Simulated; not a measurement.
# Mg_Al-H (0) in a 96-atom cell of AlN (P6_3mc), part 2 of 2

How does the lattice of AlN (P6_3mc) respond to Mg_Al-H at charge 0, and which states lie at the filling edge? The model is a cell of 96 host atoms with 1 Mg put on a site of the host and 1 H added.

Plane-wave PAW DFT, LDA; relaxation and single points of a defect supercell.

So far. Step 2 (Geometry, LDA): Neighbours of the added atoms: H97: N82 1.05, Al76 1.99, Al30 1.99 Å.

## 3. Single point

Level of this step: plane-wave PAW DFT, LDA; single point of a neutral defect supercell on the structure relaxed with LDA.

This run also reports how far each state near the gap is spread.

q0.point/input.yaml

```yaml
crystal:
  checkpoint: "../q0.relax_smeared.run"
  host: checkpoint
basis:
  ecutwfc: 420
  xc_grid: 2
hamiltonian:
  xc: lda
kpoints:
  mp_grid: { grid: [1, 1, 1] }
scf:
  occupations: { method: fermi_dirac, width: 0.01 }
  max_iter: 100
output:
  forces: true
  eigenvalues: true
  charged_corrections:
    epsilon: [4.45, 4.45, 4.68]
    static_epsilon: [7.99, 7.99, 9.48]
    defect_position: [0.666667, 0.666667, 0.500008]
  eigenstates: { localisation: true }
  populations: true
  band_densities: [{ bands: [v1, v1] }, { bands: [c1, c1] }]
  write_density: true
  write_potential: true
  volumetric_format: npy
  elf: true
checkpoint:
  write: "../q0.point.run"
  compress: false
  write_wavefunctions: false
  write_every: 100000
```

Launch:

```bash
> dft run input.yaml --threads 4 --pin off --max-ram 9420MiB --backend cpu --events-out ev --progress --plain --runs-dir out
```

Numbers of over 12 decimals in the logs are rounded to 6 here.

Log:

```text
[...]
crystal.checkpoint: the structure is that of <dir>, a `relax` run, at its step 7: its result, under lda at a charge of 0 e; 97 atoms read, 0 with a starting moment; no density is read with it (checkpoint.read); crystal.structure_sha256 for this input is
[...]
Crystal: 97 atoms, lattice volume = 980.244 Å³
Basis set: ecut = 420 eV, 19239 PW (Γ), exchange–correlation on 144×144×144 points (8 copies of the dense FFT grid, shifted against one another)
Bands: 293, of which v1, the nominal top of the filled ones, is band 196 counted from 1 (195 counted from 0)
Symmetry: 1 space group operations
[...]
k-points: 1
[...]
SCF iter   1: F=—  HF=-44115.109427 eV  |F-HF|=—  |Δ(HF+E_count)|=         —  Δρ=9.17e-3  dr2=9.16e-1  ethr=1.77e-3  ⟨swp⟩=6.0  Hψ=1335  notcnv=0  defer=42
[...]
SCF iter   8: F=-44114.802895 eV  HF=-44114.802895 eV  |F-HF|=3.51e-9  |Δ(HF+E_count)|=   1.10e-7  Δρ=1.09e-6  dr2=1.21e-8  ethr=2.55e-11  ⟨swp⟩=26.0  Hψ=2543  notcnv=0
SCF 1 converged in 8 iterations: F = -44114.802895 eV  dr2 = 1.21e-8
[...]
SCF converged after 8 iterations
Free energy (F): -44114.802895 eV
[...]
Internal energy: -44114.802895 eV  (E = F + TS)
E sigma→0 (E₀):  -44114.802895 eV
Fermi energy:    9.365287 eV
[...]
--- Forces (eV/Å), atoms counted from 1 ---
  atom   1  Al     0.00015695     0.00030036     0.00002447
  atom   2  Al    -0.00004685     0.00023882     0.00006776
  [... 71 atoms left out ...]
  atom  74  Al     0.00021625    -0.00002610    -0.00009856
  atom  75  Al     0.00018263    -0.00000130     0.00026712
  [... 1 atom left out ...]
  atom  77  Mg    -0.00617240    -0.00331869    -0.00419058
  [... 2 atoms left out ...]
  atom  80  N      0.00047458     0.00047124    -0.00082041
  [... 1 atom left out ...]
  atom  82  N      0.00185627     0.00141429     0.00074837
  atom  83  N      0.00033037     0.00045235     0.00015834
  atom  84  N      0.00025463     0.00006095     0.00008359
  [... 1 atom left out ...]
  atom  86  Al    -0.00051735    -0.00019051    -0.00089326
  atom  87  Al    -0.00046868    -0.00038666    -0.00090165
  [... 4 atoms left out ...]
  atom  92  N      0.00038673     0.00034455     0.00106140
  [... 5 atoms left out ...]
  max |Σ_I F_I| component: 1.90e-5 eV/Å
--- Band table (eV) ---
[...]
--- Löwdin populations: 97 sites ---
  site symbol       q [e]
     0     Al      1.9183
     1     Al      1.9185
  [... 71 atoms left out ...]
    73     Al      1.9481
    74     Al      1.9481
  [... 1 atom left out ...]
    76     Mg      8.3765
  [... 2 atoms left out ...]
    79      N      6.0218
  [... 1 atom left out ...]
    81      N      5.9970
    82      N      6.1561
    83      N      6.1561
  [... 1 atom left out ...]
    85     Al      1.9464
    86     Al      1.9464
  [... 4 atoms left out ...]
    91      N      6.1443
  [... 5 atoms left out ...]
  spilling = 0.008074 (of n_electrons = 392.000000)
--- Band densities, each state counted as filled ---
  window                                       electrons  max residual (eV)  cut levels
  bands: [v1, v1]                               2.000000             1.7e-9           0
  bands: [c1, c1]                               2.000000             8.5e-5           0
```

Run time: 14 s. Hardware: 4 threads of Arm Neoverse V1, shared host; peak memory 1.1 GiB; 50 s of CPU time.

States next to the filling edge at the first k-point, on the run's own zero (eigenstates.tsv). The participation number counts the atoms that a state is spread over, of 97; bands count from 0.

```csv
spin,band,energy (eV),occupation,participation,largest share on,share
both,190,6.613,2.00,39.3,N83,0.06
both,191,6.810,2.00,38.7,N83,0.07
both,192,6.854,2.00,20.6,N92,0.18
both,193,6.913,2.00,49.5,N92,0.06
both,194,7.040,2.00,13.1,N83,0.18
both,195,7.208,2.00,30.9,N92,0.12
both,196,11.522,0.00,93.7,H97,0.02
both,197,11.983,0.00,72.4,H97,0.06
both,198,12.064,0.00,88.7,Al30,0.02
both,199,12.304,0.00,78.0,H97,0.04
both,200,12.378,0.00,87.9,Al30,0.02
```

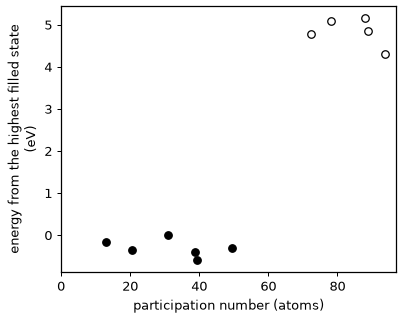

States next to the filling edge at the first k-point: energy against spread. Filled marks are occupied, open marks empty.

Under LDA at the zone centre alone, the highest filled state is spread over 31 of 97 atoms, and the lowest empty one, 4.31 eV above it, is spread over 94 of 97 atoms.

Valence electrons by atom (Löwdin), nearest atoms first, with the excess over far atoms of the same element, which can also hold differences between inequivalent host sites (the log counts sites from 0):

```csv
atom,distance from the centre (Å),electrons,excess
Mg77,0.04,8.377,-
N83,1.99,6.156,0.141
N92,1.99,6.144,0.129
N84,1.99,6.156,0.141
N82,2.15,5.997,-0.018
Al86,3.04,1.946,0.025
Al87,3.04,1.946,0.025
N80,3.06,6.022,0.006
```

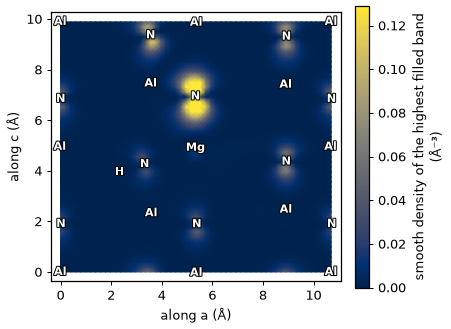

Smooth density of the highest filled band in the ac plane at fractional y = 0.667, through the centre, with atoms of Al and N and Mg and H within 0.45 Å of it.

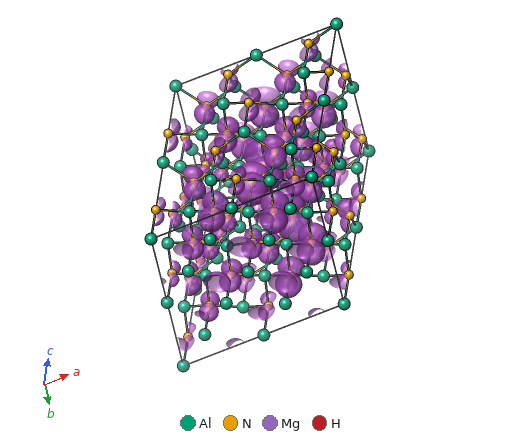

Surface of smooth density of the highest filled band = 0.0057 Å⁻³, which holds about 70 % of the integral of its size. H lies hidden behind other atoms in this view.

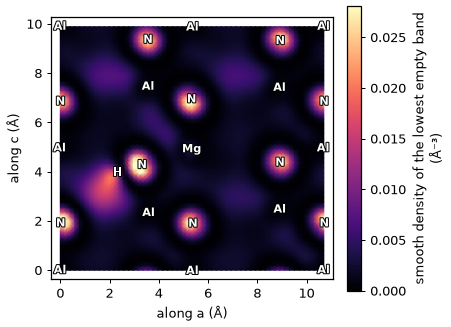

Smooth density of the lowest empty band in the ac plane at fractional y = 0.667, through the centre, with atoms of Al and N and Mg and H within 0.45 Å of it.

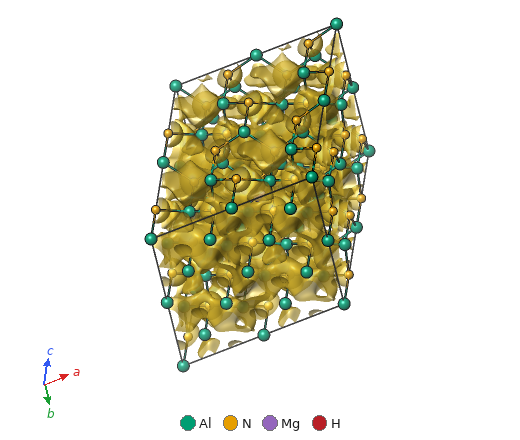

Surface of smooth density of the lowest empty band = 0.002 Å⁻³, which holds about 70 % of the integral of its size. H lies hidden behind other atoms in this view.

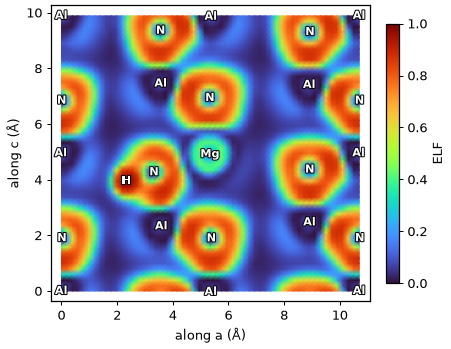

ELF in the ac plane at fractional y = 0.667, through the centre, with atoms of Al and N and Mg and H within 0.45 Å of it. It is the smooth field of the valence electrons, not physical close to the nuclei.

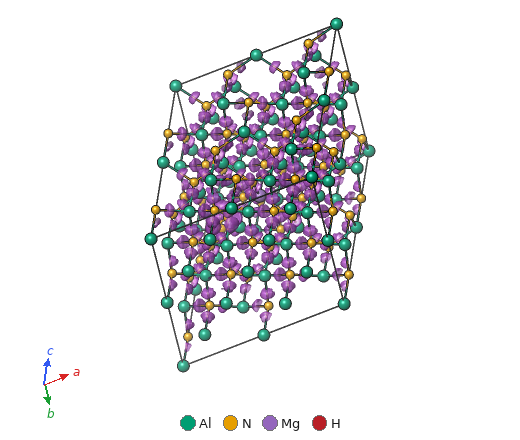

Surface of ELF = 0.85. H lies hidden behind other atoms in this view.

## 4. A variation

The first relaxation is repeated from another random start, with a change in its input.

q0.try0/input.yaml

```yaml
crystal:
  lattice:
    - [4.63311296, 2.67492902, 0.0]
    - [-4.63311296, 2.67492902, 0.0]
    - [0.0, 0.0, 4.94343938]
  atoms:
    - { symbol: Al, position: [0.0, 0.33333333, 0.50002017] }
    - { symbol: Al, position: [0.33333333, 0.0, 0.50002017] }
    - { symbol: Al, position: [0.66666667, 0.66666667, 0.50002017] }
    - { symbol: Al, position: [0.0, 0.66666667, 1.00001607] }
    - { symbol: Al, position: [0.33333333, 0.33333333, 1.00001607] }
    - { symbol: Al, position: [0.66666667, 0.0, 1.00001607] }
    - { symbol: "N", position: [0.0, 0.66666667, 0.38197223] }
    - { symbol: "N", position: [0.33333333, 0.33333333, 0.38197223] }
    - { symbol: "N", position: [0.66666667, 0.0, 0.38197223] }
    - { symbol: "N", position: [0.0, 0.33333333, 0.88197153] }
    - { symbol: "N", position: [0.33333333, 0.0, 0.88197153] }
    - { symbol: "N", position: [0.66666667, 0.66666667, 0.88197153] }
  supercell: [2, 2, 2]
  defects:
    - { substitution: { at: 76, symbol: Mg } }
    - { interstitial: { symbol: H, position: [0.409243, 0.666666, 0.407372] } }
basis:
  ecutwfc: 420
  xc_grid: 2
hamiltonian:
  xc: lda
kpoints:
  mp_grid: { grid: [1, 1, 1] }
scf:
  occupations: { method: fermi_dirac, width: 0.01 }
  max_iter: 100
output:
  forces: true
  charged_corrections:
    epsilon: [4.45, 4.45, 4.68]
    static_epsilon: [7.99, 7.99, 9.48]
    defect_position: [0.666667, 0.666667, 0.500008]
relax:
  f_tol: 0.01
  max_steps: 40
  random_displacement: { amplitude: 0.05, seed: 7088 }
magnetization:
  spin_polarized: true
  initial_magnetization: 2
  spin_locking: { lock_magnetization: hard }
```

Log:

```text
[...]
Crystal: 97 atoms, lattice volume = 980.244 Å³
Basis set: ecut = 420 eV, 19239 PW (Γ), exchange–correlation on 144×144×144 points (8 copies of the dense FFT grid, shifted against one another)
Bands: 294, of which v1, the nominal top of the filled ones, is band 196 counted from 1 (195 counted from 0)
Symmetry: 1 space group operations
k-points: 1
[...]
Starting moments: Σ|m| = 2 μB on 97 of 97 sites
[...]
SCF iter   1: F=—  HF=-44180.480815 eV  |F-HF|=—  |Δ(HF+E_count)|=         —  Δρ=6.91e-2 (↑6.91e-2 ↓6.82e-2)  dr2=2.26e2  dr2_m=2.73e-2  M=2.000 μB ∫|m|=2.000 μB  β_m=0.30  ethr=3.10e-3  ⟨swp⟩=6.0  Hψ=2604  notcnv=0  defer=65
[...]
spin=Collinear: Resta preconditioning applied to the charge; magnetization (m = ρ↑ − ρ↓) channel mixes plain (no charge-response kernel on spin).
SCF iter   2: F=—  HF=-44124.874128 eV  |F-HF|=—  |Δ(HF+E_count)|=    5.56e1  Δρ=3.29e-2 (↑3.29e-2 ↓3.26e-2)  dr2=5.33e1  dr2_m=1.31e-2  M=2.000 μB ∫|m|=2.002 μB  β_m=0.43  ethr=3.10e-3  ⟨swp⟩=3.0  Hψ=1093  notcnv=0  defer=178
[...]
SCF iter  12: F=-44106.803355 eV  HF=-44106.803355 eV  |F-HF|=4.05e-8  |Δ(HF+E_count)|=   1.78e-7  Δρ=1.78e-6 (↑1.42e-6 ↓1.78e-6)  dr2=8.13e-8  dr2_m=2.31e-9  M=2.000 μB ∫|m|=2.024 μB  ethr=5.37e-10  ⟨swp⟩=3.0  Hψ=1136  notcnv=0
SCF 1 converged in 12 iterations: F = -44106.803355 eV  dr2 = 8.13e-8
[...]
relax step   1: F+E_penalty+E_count = -44106.80335512 eV  Δ(F+E_penalty+E_count) = +0.000e0 eV  max|allowed force component| = 2.851e0 eV/Å  Δτ_max = 0.0000 Å  (12 SCF iters, dr2 threshold 2.50e-6 eV, accepted)
[...]
relax step   2: F+E_penalty+E_count = -44109.29688090 eV  Δ(F+E_penalty+E_count) = -2.494e0 eV  max|allowed force component| = 1.642e0 eV/Å  Δτ_max = 0.1217 Å  (8 SCF iters, dr2 threshold 1.00e-4 eV, accepted)
[...]
relax step   5: F+E_penalty+E_count = -44110.50147216 eV  Δ(F+E_penalty+E_count) = -1.083e-2 eV  max|allowed force component| = 9.651e-2 eV/Å  Δτ_max = 0.0399 Å  (6 SCF iters, dr2 threshold 1.27e-5 eV, accepted)
[...]
relax step   7: F+E_penalty+E_count = -44110.50322221 eV  Δ(F+E_penalty+E_count) = -6.498e-5 eV  max|allowed force component| = 2.508e-3 eV/Å  Δτ_max = 0.0036 Å  (7 SCF iters, accepted)
NSCF: frozen V_eff on 1 k-points
[...]
SCF converged after 7 iterations
Stability checked in part: among states of this total moment the steps that led to this state did not find it unstable. No probe was made; neither looks for a lower state of another moment (fixed_total_moment; see scf.lower_state_search)
Magnetization: 2.0000 μB (197.0000 up, 195.0000 down)
Absolute magnetization: 2.0181 μB (∫|ρ↑−ρ↓|, with the PAW one-centre terms)
[...]
Per-site moments (μB) at R_I (Å): [(0.00132412, 0.773003), (0.00126316, 0.772649), (0.00173503, 0.771449), [... 94 left out ...]
Free energy (F): -44110.503222 eV
[...]
Internal energy: -44110.503210 eV  (E = F + TS)
E sigma→0 (E₀):  -44110.503216 eV
Entropy (-TS):   -0.000012 eV (-0.000 meV/atom)
Fermi energy:    9.341117 (↑ 11.714846, ↓ 7.102607) eV
[...]
--- Forces (eV/Å), atoms counted from 1 ---
  atom   1  Al    -0.00003725    -0.00029506    -0.00009711
  atom   2  Al    -0.00007235    -0.00036549     0.00013121
  [... 70 atoms left out ...]
  atom  73  Al     0.00088549     0.00052065    -0.00091721
  atom  74  Al     0.00050590    -0.00012435     0.00108796
  atom  75  Al     0.00022106     0.00032948     0.00073017
  [... 1 atom left out ...]
  atom  77  Mg     0.00015524     0.00005689    -0.00089622
  [... 4 atoms left out ...]
  atom  82  N      0.00044144     0.00035830     0.00016776
  atom  83  N      0.00073311    -0.00094933    -0.00010126
  atom  84  N     -0.00086396     0.00089530     0.00017041
  atom  85  Al     0.00009511     0.00013101     0.00118192
  [... 6 atoms left out ...]
  atom  92  N     -0.00066321    -0.00019961    -0.00064887
  [... 4 atoms left out ...]
  atom  97  H     -0.00110534    -0.00110533    -0.00250759
  max |Σ_I F_I| component: 2.11e-6 eV/Å
--- Band table (eV) ---
[...]
--- Relaxed structure (7 steps of the walk, 7 accepted, 0 SCFs on fresh bases) ---
  F+E_penalty+E_count = -44110.50322221 eV   max|allowed force component| = 2.508e-3 eV/Å
  atoms:
    - { symbol: Al, position: [0.000270, 0.166693, 0.250553] }
    - { symbol: Al, position: [0.166979, -0.000149, 0.250382] }
    [... 70 atoms left out ...]
    - { symbol: Al, position: [0.501547, 0.666462, 0.235622] }
    - { symbol: Al, position: [0.666977, 0.498004, 0.250243] }
    - { symbol: Al, position: [0.835438, 0.834922, 0.250244] }
    [... 1 atom left out ...]
    - { symbol: Mg, position: [0.662792, 0.666464, 0.495953] }
    [... 4 atoms left out ...]
    - { symbol: N, position: [0.475791, 0.666467, 0.431313] }
    - { symbol: N, position: [0.665163, 0.489278, 0.438281] }
    - { symbol: N, position: [0.842350, 0.843647, 0.438279] }
    - { symbol: Al, position: [0.499094, 0.666460, 0.754058] }
    [... 6 atoms left out ...]
    - { symbol: N, position: [0.664903, 0.666461, 0.703247] }
    [... 4 atoms left out ...]
    - { symbol: H, position: [0.382177, 0.666491, 0.397887] }
```

The job ended after 1.8 min (4 threads; peak memory 1.7 GiB).

The change under test: higher spin. Keys that steer the run, such as step limits, occupations and the start, can differ too, as the input shows.

The steps of the relaxation:

```csv
step,energy less that of the first step (eV),largest force component (eV/Å)
1,0.0000,2.8511
2,-2.4935,1.6420
3,-3.6315,1.7959
4,-3.6873,0.4500
5,-3.6981,0.0965
6,-3.6998,0.0256
7,-3.6999,0.0025
```

The atoms that moved most (Å, from the sites as typed, ahead of the random displacement, the mean shift of all atoms taken out):

```csv
atom,dx,dy,dz,length
H97,-0.248,-0.143,-0.097,0.302
N82,-0.221,-0.128,-0.099,0.274
Al73,0.017,0.010,-0.145,0.147
Al76,-0.072,0.086,0.063,0.128
Al30,0.039,-0.105,0.063,0.128
N92,-0.013,-0.008,0.118,0.119
N84,-0.011,0.106,-0.030,0.111
N83,0.087,-0.063,-0.030,0.111
```

With the change (higher spin) the relaxation ends 4.300 eV above the first.

From the caveats of place-levels on the LDA run of this state at the zone centre alone, each cut to its opening words:

- charge 0: its only k-point is the zone centre, where a defect's energies can be off by tenths of an eV or more
- charge 0: its displacements don't fall off away from the defect: farther atoms stand 0.011 Å off the host's places

The relaxation ends 38 meV an atom lower than the displaced start, with a largest force component of 0.0025 eV/Å.

## 5. What came out

```
charge                                                                 : 0
total moment                                                           : none, the run has no spin polarisation
energy gained in the first finished relaxation of this state as set up : 3.92 eV, from the start as set up
largest displacement from the places given at the start                : 0.29 Å
atoms nearest to the centre                                            : Mg 0.04, N 1.99, N 1.99, N 1.99, N 2.15, Al 3.04, Al 3.04, N 3.06, Al 3.06, Al 3.07, Al 3.08, Al 3.08, Al 3.08 Å
highest filled state at the first k-point                              : spread over 31 of 97 atoms
lowest empty state at the first k-point                                : 4.31 eV above it, spread over 94 of 97 atoms
```

In words: At charge 0 the cell relaxes by 3.92 eV from its start (a figure that depends in part on that start) in its first finished relaxation; after the last one (LDA) atoms stand up to 0.29 Å from the places given at the start; at the first k-point the highest filled state is spread over 31 of 97 atoms and the lowest empty one lies 4.31 eV above it. place-levels (LDA) holds charge 0 at 0 μB. The energy fell by 3.916 eV from the randomly displaced start; against the sites as typed, H97 ends farthest off, by 0.29 Å, once the mean shift is taken out. With the change (higher spin) the relaxation ends 4.300 eV above the first. Limits: sampling at the zone centre alone can move energies of charged and open-shell states by tenths of an eV or more in cells of this size; LDA makes the gap too small and tends to spread out bound carriers.

[Logs are printed without paths, hosts, clocks, repeated set-up lines and the standing remarks that a program may print on its own settings, such as how far it seeks lower states.]

[Hosts, paths, dates, database ids (printed as entryN), source tags and the programs' standing remarks are cut or masked in the printed files.]

[A defect's name tells the site on which it was built; relaxed atoms can leave that site.]

[For some hosts the program warned that the k-mesh of the response run may be too coarse for force constants and the static dielectric constant; such warnings are not shown here.]
